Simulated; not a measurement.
In doubt: masses and optical values from hybrid runs of this build are listed as unsure (in some of the runs), which bears on the screening that GW takes from such a start.

KNbO3 (P4mm), computed twice by G0W0.

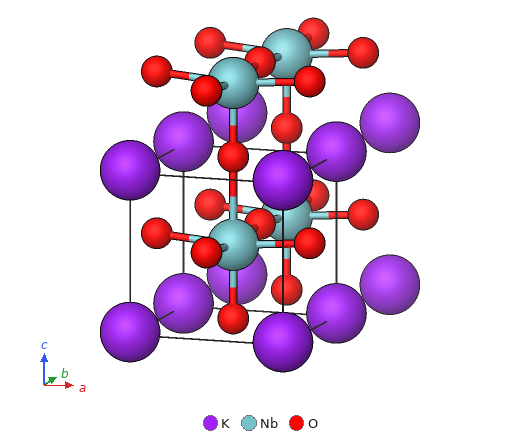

The structure (potassium purple, niobium teal, oxygen red). 1×2×2 cells are drawn. Some periodic images of atoms are drawn too.

```
K Nb O
1.0
     3.99600    0.00000    0.00000
     0.00000    3.99600    0.00000
     0.00000    0.00000    4.06300
K Nb O
1 1 3
Direct
  0.00000 0.00000 0.01800
  0.50000 0.50000 0.50000
  0.50000 0.50000 0.04400
  0.50000 0.00000 0.54000
  0.00000 0.50000 0.54000
```

The cell and positions come from the Crystallography Open Database and are kept as given unless a step says otherwise. PAW set soft_2, made with PBE.

The first (start LDA, 4×4×4 mesh, 513 empty bands, screening to 230 eV, plasmon pole; 1 × NVIDIA H100 80GB HBM3 (shared by 6 runs) with 2 threads of AMD EPYC 7R13 (Zen 3), shared host) gave, on its mesh: starting gap 1.50 eV, G0W0 gap 2.82 eV, RPA ε∞ (mean) 5.81, 20 s.

The second changes start from LDA to PBE0 and frequency model from plasmon pole to contour deformation. What does it give?

It gave: starting gap 3.60 eV, G0W0 gap 3.45 eV, RPA ε∞ (mean) 3.91, 53 s. The G0W0 gap moves by +0.63 eV, +2.10 eV from the start and −1.47 eV from the correction. Σc changes by −0.66 eV at the valence top and +0.27 eV at the conduction bottom, and Σx − Vxc between them by −2.40 eV.

Limits: not at the basis limit; no spin-orbit coupling; coarse k mesh.

[Paths, hosts, dates, memory and timing lines, banners, echoed tables and standing remarks are left out of the program output.]

[Logs are printed without paths, hosts, clocks, repeated set-up lines and the standing remarks that a program may print on its own settings, such as how far it seeks lower states.]

[Runs of the session that timed out or met a known fault of the program may be left out.]

[Cells called generated may have been cut or substituted from an entry of the Crystallography Open Database or the Materials Project.]

[Hosts, paths, dates, database ids (printed as entryN), source tags and the programs' standing remarks are cut or masked in the printed files.]
